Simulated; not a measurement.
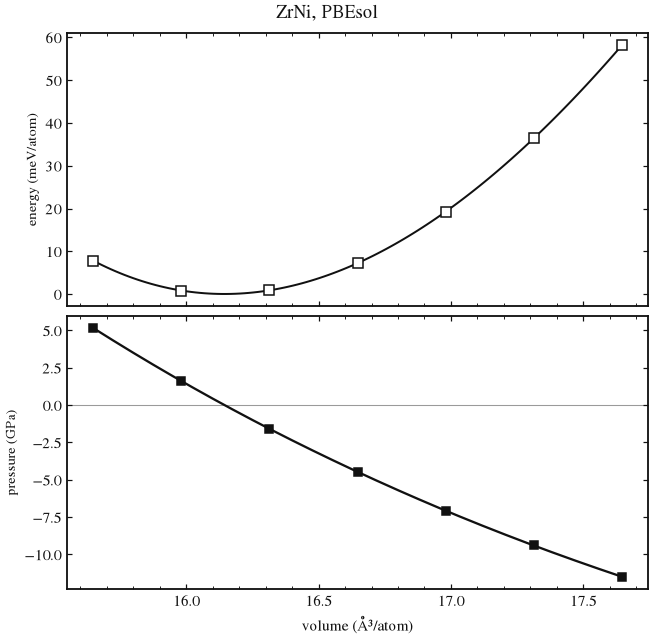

Calculation: all-electron LAPW DFT, collinear spins; energies at scaled volumes of the given cell, shape and fractions fixed, counted from the fit's minimum, third-order Birch-Murnaghan fit. Level: PBEsol, collinear spin.

k mesh 9×9×7; occupations Fermi–Dirac; smearing width 0.05 eV; potentials all electron LAPW, scalar relativistic; program settings basis error eV/atom 0.001.

Cell as given: a = 5.230 Å, b = 5.230 Å, c = 4.101 Å, α = 90.00°, β = 90.00°, γ = 143.59°; 4 atoms.

Energy and pressure against volume for ZrNi, space group Cmcm (No. 63).

A third-order Birch–Murnaghan fit gives V0 = 16.14 Å³/atom, B0 = 155 GPa and B′ = 4.1. The energy is 7.78 meV/atom at volume 15.65 Å³/atom and 58.16 meV/atom at 17.65 Å³/atom; the lowest computed point is at volume 15.98 Å³/atom (0.81 meV/atom), and no other minimum shows. The pressure falls from 5.16 GPa at volume 15.65 Å³/atom to −11.49 GPa at 17.65 Å³/atom, and changes sign near 16.15 Å³/atom.

Note: the program warns: seeded moment not kept; shape and atomic fractions are frozen while scaling, which makes layered, chain and framework solids too stiff.

Timing: the PBEsol equation of state behind this (4 atoms in its input) took 9.3 min of wall time on 4 threads of Intel Xeon Platinum 8259CL (Skylake/Cascade Lake). The host was shared with other jobs. The program was a development build.
